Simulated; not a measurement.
Geometry relaxation, with input and output: AlSiH4Cl3

The run: geometry relaxation of AlSiH4Cl3. Method and program: RKS PBE0-D4/def2-SVP.

The input holds or restrains some coordinates. Figures and captions count atoms from 1; the log counts them from 0 in places.

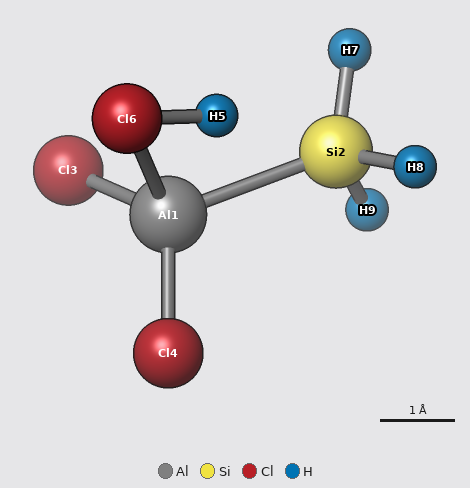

Figure 1. The structure as given in the input (ball-and-stick view, seen at a tilt; atoms are numbered from 1 in the order of the input). Sticks mark near contacts. Bond lengths as drawn: Al–Cl 2.04 to 2.37 Å, Al–Si 2.50 Å, Cl–H 1.43 Å and H–Si 1.47 Å.

## The input
```yaml
crystal:
  periodic: [false, false, false]
  atoms:
    - {symbol: Al, position_ang: [-1.174000, 0.216300, -0.228900]}
    - {symbol: Si, position_ang: [1.150900, -0.685100, -0.079600]}
    - {symbol: Cl, position_ang: [-1.612700, 0.976500, -2.075100]}
    - {symbol: Cl, position_ang: [-2.526800, -0.892100, 0.829500]}
    - {symbol: H, position_ang: [0.072600, 1.214600, 0.807300]}
    - {symbol: Cl, position_ang: [-0.948800, 2.169200, 1.098500]}
    - {symbol: H, position_ang: [2.267100, 0.058400, -0.689400]}
    - {symbol: H, position_ang: [1.693600, -1.133900, 1.214400]}
    - {symbol: H, position_ang: [1.078200, -1.923900, -0.876700]}
basis:
  gaussian: {orbitals: def2-SVP}
hamiltonian: {xc: pbe0, dispersion: d4}
relax: {f_tol: 0.04, max_steps: 150, escape_saddle: false, constraints: [{distance: [0, 5]}, {distance: [1, 4]}, {distance: [0, 1]}, {distance: [4, 5]}]}
```

Machine: 8 threads of Oxide Virtual Turin-like, 27 GiB of memory available, shared host.

Launch command:
```bash
dft run in.yaml --threads 8 --pin off --events-out ev --progress --plain --max-ram 19148MiB
```

## Log
```
Functional definition: PBE0
  name "PBE0"
  cite "Adamo & Barone, J. Chem. Phys. 110, 6158 (1999) doi:10.1063/1.478522"
  cite "Perdew, Burke & Ernzerhof, Phys. Rev. Lett. 77, 3865 (1996) doi:10.1103/PhysRevLett.77.3865"
  parent pbe
  parameter a = 0.25
  parameter kappa = 0.804
  parameter beta = 0.06672455060314922
  exchange = (1 - a)*pbe_x(kappa = kappa, mu = beta*pi^2/3) + a*exact_x
  correlation = pbe_c(beta = beta)
1079 factors; integrals over basis functions are off by at most 3.0e-4 eV
mean field evaluation 1: about -52075.0080 eV, gradient 1.7e1 eV
mean field evaluation 2: about -52075.1858 eV, gradient 1.6e1 eV
mean field evaluation 4: about -52075.9936 eV, gradient 4.7e-1 eV
mean field evaluation 8: about -52075.9946 eV, gradient 2.7e-2 eV
mean field -52075.99455597 eV, -1913.7575015548 hartree, gradient 5.4e-5 eV, S^2 0.000000; 0 other end points of the search recorded, 0 dependent functions left out
the calculation of the forces begins
reference -52075.99458471 eV, -1913.7575026111 hartree; 41, 41 occupied and 69, 69 virtual orbitals, 1079 factors
relax step   1: F+E_penalty+E_count = -52076.26264660 eV  Δ(F+E_penalty+E_count) = +0.000e0 eV  max|allowed force component| = 1.070e0 eV/Å  Δτ_max = 0.0000 Å  (23 SCF iters, accepted)
  distance Al 0 - Cl 5 held at 2.372030 Å   reaction = -1.7647e-1 eV/Å
  distance Si 1 - H 4 held at 2.357580 Å   reaction = -1.3414e-2 eV/Å
  distance Al 0 - Si 1 held at 2.497994 Å   reaction = +2.4897e-1 eV/Å
  distance H 4 - Cl 5 held at 1.428046 Å   reaction = +6.5940e-1 eV/Å
these checks for a lower state are left out or cut short: starts, cluster_reference, orbital_swaps, neighbouring_geometries, increment
1079 factors; integrals over basis functions are off by at most 3.4e-4 eV
mean field evaluation 16: about -52076.1720 eV, gradient 1.2e-1 eV
mean field -52076.17310161 eV, -1913.7640629863 hartree, gradient 1.5e-5 eV, S^2 0.000000; 0 other end points of the search recorded, 0 dependent functions left out
the calculation of the forces begins
reference -52076.17313014 eV, -1913.7640640349 hartree; 41, 41 occupied and 69, 69 virtual orbitals, 1079 factors
relax step   2: F+E_penalty+E_count = -52076.43897058 eV  Δ(F+E_penalty+E_count) = -1.763e-1 eV  max|allowed force component| = 1.128e-1 eV/Å  Δτ_max = 0.1563 Å  (26 SCF iters, accepted)
  distance Al 0 - Cl 5 held at 2.372030 Å   reaction = -4.4424e-1 eV/Å
  distance Si 1 - H 4 held at 2.357580 Å   reaction = +1.8044e-1 eV/Å
  distance Al 0 - Si 1 held at 2.497994 Å   reaction = +9.8566e-2 eV/Å
  distance H 4 - Cl 5 held at 1.428046 Å   reaction = +9.9789e-1 eV/Å
these checks for a lower state are left out or cut short: starts, cluster_reference, orbital_swaps, neighbouring_geometries, increment
1079 factors; integrals over basis functions are off by at most 3.4e-4 eV
mean field -52076.18321143 eV, -1913.7644345152 hartree, gradient 1.8e-5 eV, S^2 0.000000; 0 other end points of the search recorded, 0 dependent functions left out
the calculation of the forces begins
reference -52076.18323999 eV, -1913.7644355648 hartree; 41, 41 occupied and 69, 69 virtual orbitals, 1079 factors
relax step   3: F+E_penalty+E_count = -52076.44844023 eV  Δ(F+E_penalty+E_count) = -9.470e-3 eV  max|allowed force component| = 3.350e-2 eV/Å  Δτ_max = 0.0360 Å  (25 SCF iters, accepted)
  distance Al 0 - Cl 5 held at 2.372030 Å   reaction = -4.3300e-1 eV/Å
  distance Si 1 - H 4 held at 2.357580 Å   reaction = +1.2306e-1 eV/Å
  distance Al 0 - Si 1 held at 2.497994 Å   reaction = +3.0284e-2 eV/Å
  distance H 4 - Cl 5 held at 1.428046 Å   reaction = +1.0638e0 eV/Å
1079 factors; integrals over basis functions are off by at most 3.4e-4 eV
mean field evaluation 32: about -52075.2841 eV, gradient 1.7e1 eV
```

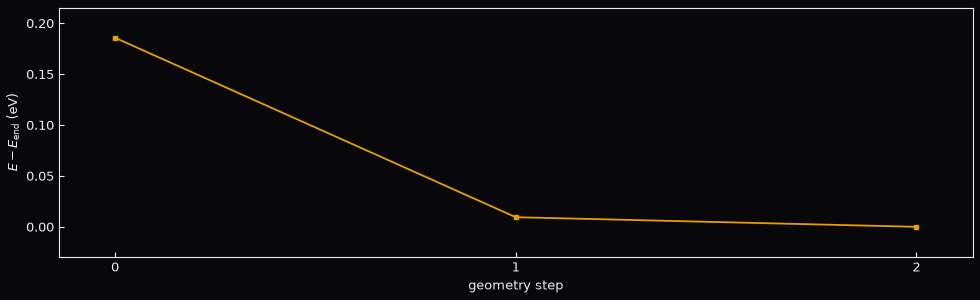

Figure 2. Progress of the restrained relaxation, step by step (the first geometry is step 0 here and step 1 in the log).

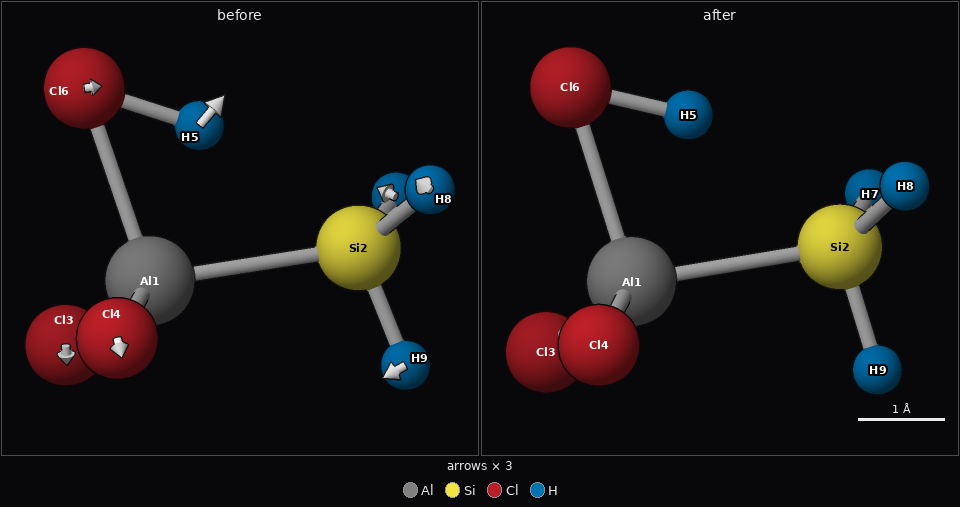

Figure 3. Before (left) and after (right) the restrained relaxation, at one scale (ball-and-stick view, seen at a tilt). The white arrows give the displacements, magnified 3 times. The energy falls by 0.186 eV in 2 geometry steps. The largest force component goes from 1.1 to 0.033 eV/Å. The atom that moves furthest after the best rigid fit is H5 (0.16 Å). Largest moves by element: H 0.16 Å, Cl 0.09 Å, Al 0.02 Å, Si 0.02 Å. Among the contacts that change: Al1–Cl3 2.044 → 2.106 Å, Si2–H7 1.473 → 1.496 Å. Among the angles that change: Al1–Cl6–H5 53.4° → 59.5°, Al1–Si2–H9 103.0° → 97.6°, H7–Si2–H8 103.8° → 108.8°. (Atoms are counted from 1 in the order of the input.)

```
mean field -52076.18321143 eV, -1913.7644345152 hartree, gradient 1.8e-5 eV, S^2 0.000000; 1 other end points of the search recorded, 0 dependent functions left out
the calculation of the forces begins
reference -52076.18323999 eV, -1913.7644355648 hartree; 41, 41 occupied and 69, 69 virtual orbitals, 1079 factors
Total energy: -52076.44846879 eV, -1913.7741825435 hartree
Atom 0 at    -1.161053     0.201205    -0.235000 Å, force    -0.039943    -0.383878    -0.261277 eV/Å
Atom 1 at     1.169714    -0.682783    -0.073566 Å, force    -0.089069     0.111439     0.043679 eV/Å
Atom 2 at    -1.624972     0.932811    -2.154952 Å, force    -0.007472    -0.000799     0.023751 eV/Å
Atom 3 at    -2.558189    -0.975451     0.813802 Å, force     0.003304     0.020801    -0.010613 eV/Å
Atom 4 at     0.213941     1.251538     0.876740 Å, force    -0.732120     0.572059     0.136237 eV/Å
Atom 5 at    -0.880798     2.140451     1.101901 Å, force     0.865139    -0.331843     0.060397 eV/Å
Atom 6 at     2.236883     0.149460    -0.711188 Å, force    -0.008190     0.000296     0.002204 eV/Å
Atom 7 at     1.632847    -1.100902     1.286376 Å, force    -0.008062     0.004890    -0.003903 eV/Å
Atom 8 at     0.971727    -1.916329    -0.904115 Å, force     0.016413     0.007035     0.009525 eV/Å
Dipole moment:     0.395056     0.309434     0.324062 e Å
```

## Trajectory as extended XYZ (Å, eV, eV/Å), 3 frames, from step=1 to step=3
```
9
Properties=species:S:1:pos:R:3:forces:R:3 step=1 energy=-52076.26265
Al   -1.1740    0.2163   -0.2289    0.5084  -0.2528  -0.0021
Si    1.1509   -0.6851   -0.0796    0.1184   0.2082   0.1608
Cl   -1.6127    0.9765   -2.0751   -0.2384   0.3512  -1.0698
Cl   -2.5268   -0.8921    0.8295   -0.7465  -0.6864   0.5451
H     0.0726    1.2146    0.8073   -0.0830   0.5931   0.3555
Cl   -0.9488    2.1692    1.0985    0.7084  -0.2962   0.0336
H     2.2671    0.0584   -0.6894    0.1643   0.4814  -0.2517
H     1.6936   -1.1339    1.2144   -0.0829  -0.0284   0.5646
H     1.0782   -1.9239   -0.8767   -0.3489  -0.3700  -0.3359
9
Properties=species:S:1:pos:R:3:forces:R:3 step=2 energy=-52076.43897
Al   -1.1527    0.2045   -0.2296   -0.0433  -0.4165  -0.2852
Si    1.1747   -0.6900   -0.0771   -0.2421   0.1829   0.0472
Cl   -1.5936    0.9264   -2.1608   -0.0358  -0.0031   0.0562
Cl   -2.5329   -0.9918    0.8233   -0.0054   0.0557  -0.0346
H     0.2128    1.2426    0.8704   -0.6446   0.5130   0.1255
Cl   -0.8697    2.1434    1.1072    0.7801  -0.2996   0.0549
H     2.2147    0.1757   -0.7205    0.0237  -0.1128   0.0458
H     1.6025   -1.0901    1.3025    0.0683  -0.0210  -0.1035
H     0.9443   -1.9206   -0.9155    0.0991   0.1015   0.0938
9
Properties=species:S:1:pos:R:3:forces:R:3 step=3 energy=-52076.44844
Al   -1.1611    0.2012   -0.2350   -0.0399  -0.3839  -0.2613
Si    1.1697   -0.6828   -0.0736   -0.0891   0.1114   0.0437
Cl   -1.6250    0.9328   -2.1550   -0.0075  -0.0008   0.0238
Cl   -2.5582   -0.9755    0.8138    0.0033   0.0208  -0.0106
H     0.2139    1.2515    0.8767   -0.7321   0.5721   0.1362
Cl   -0.8808    2.1405    1.1019    0.8651  -0.3318   0.0604
H     2.2369    0.1495   -0.7112   -0.0082   0.0003   0.0022
H     1.6328   -1.1009    1.2864   -0.0081   0.0049  -0.0039
H     0.9717   -1.9163   -0.9041    0.0164   0.0070   0.0095
```

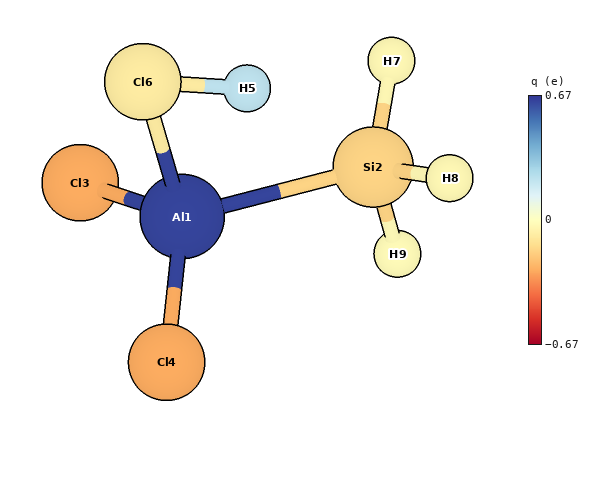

Figure 4. Mulliken charges, as the colour of each atom (ball-and-stick view, seen at a tilt; atoms are numbered from 1 in the order of the input; Mulliken charges depend strongly on the basis). By element: Al +0.64, Si −0.16, Cl −0.27 to −0.08 and H −0.03 to +0.22 e.

## Summary

- outcome: converged under the restraints of the input
- total energy: −52076.4485 eV
- mean-field energy: −52076.1832 eV
- dispersion energy: −0.2652 eV
- SCF solution under orbital rotations: stable
- largest force (length of the vector) at the end, held atoms and coordinates included: 0.939 eV/Å
- dipole moment: 2.87 D
- wall time: 4.6 s (CPU time 23 s)
- peak memory: 0.3 GiB
